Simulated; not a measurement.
# How the magnetic order of FeBiO₃ melts

FeBiO₃ in the trigonal space group R3̄m; a = 5.569 Å and c = 6.893 Å. Classical Heisenberg spins (768 of them), simulated by Monte Carlo with exchange couplings computed with LDA with a Hubbard term (U − J = 4.5 eV on Fe, a chosen value on which the result depends).

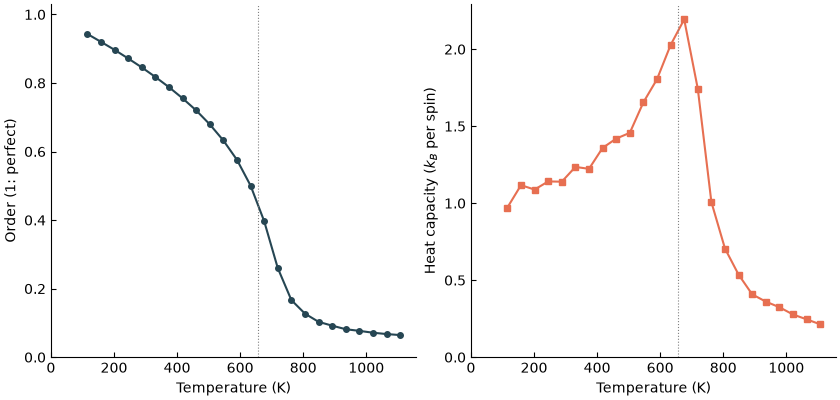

The heat capacity peaks near 657 K, where the antiferromagnetic order breaks down; the grid of temperatures makes this uncertain by some 43 K. Mean-field theory with the same couplings puts the transition at 938 K, about 40 % higher, because it leaves out the fluctuations of neighbouring spins. Couplings and temperature belong to the order that was computed; the real material may order differently. Above the peak a little order remains because the simulated piece of crystal is finite, and the scatter of the points is statistical. Towards low temperature the heat capacity tends to one k_B per spin, not to zero: the spins are classical vectors.

Run time: 7.7 min on 4 threads of Arm Neoverse V1, shared host (SCF, exchange couplings and bands, from a saved state, LDA+U, spin-polarised, FeBiO3, 10 atoms, k-mesh 4×8×8, cutoff 420 eV). The earlier runs whose files it reads are not counted.
